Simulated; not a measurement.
HF: single-point calculation

The run: single-point calculation of HF. Method and program: RKS BLYP-D4/def2-TZVPP.

The geometry comes from this level: PBE0-D4/def2-TZVP.

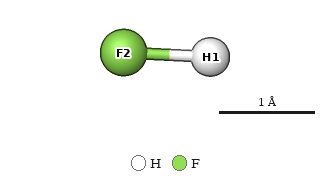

The structure as given in the input (ball-and-stick view, seen at a tilt; atoms are numbered from 1 in the order of the input).

## Input file
```yaml
crystal:
  periodic: [false, false, false]
  atoms:
    - {symbol: H, position_ang: [1.372052, 1.369008, 1.954528]}
    - {symbol: F, position_ang: [1.834858, 0.573904, 1.943696]}
basis:
  gaussian: {orbitals: def2-TZVPP}
hamiltonian: {xc: {name: BLYP}, dispersion: d4}
```

Machine: 5 CPU threads, shared host.

Launch command:
```bash
dft run in.yaml --threads 5 --pin off --events-out ev --progress --plain --max-ram 66560MiB --backend cpu
```

## Output
```
Functional definition: BLYP
  name "BLYP"
  cite "Becke, Phys. Rev. A 38, 3098 (1988) doi:10.1103/PhysRevA.38.3098"
  cite "Lee, Yang & Parr, Phys. Rev. B 37, 785 (1988) doi:10.1103/PhysRevB.37.785"
  parameter beta = 0.0042
  parameter a = 0.04918
  parameter b = 0.132
  parameter c = 0.2533
  parameter d = 0.349
  exchange = b88_x(beta = beta)
  correlation = lyp_c(a = a, b = b, c = c, d = d)
215 factors; their error is unknown
mean field evaluation 1: about -2732.4156 eV, gradient 3.7e1 eV
mean field evaluation 2: about -2727.1012 eV, gradient 7.3e1 eV
mean field evaluation 4: about -2734.2389 eV, gradient 4.1e-1 eV
mean field evaluation 8: about -2734.2379 eV, gradient 1.3e-3 eV
mean field -2734.23794058 eV, -100.4813909832 hartree, gradient 3.9e-5 eV, S^2 0.000000; 0 other end points of the search recorded, 0 dependent functions left out
reference -2734.23806418 eV, -100.4813955257 hartree; 5, 5 occupied and 40, 40 virtual orbitals, 215 factors
Total energy: -2734.24264619 eV, -100.4815639111 hartree
```

## Key numbers

```csv
quantity,value
outcome,converged
total energy,−2734.2426 eV
mean-field energy,−2734.2381 eV
dispersion energy,−0.0046 eV
SCF solution under orbital rotations,stable
peak memory,1.1 GiB
```

Time and hardware: the BLYP-D4/def2-TZVPP run behind this (2 atoms in its input) needed 0.25 s (wall time) on 5 threads of AMD EPYC 7R13. The machine was shared, so the time is rough. The program was a development build.
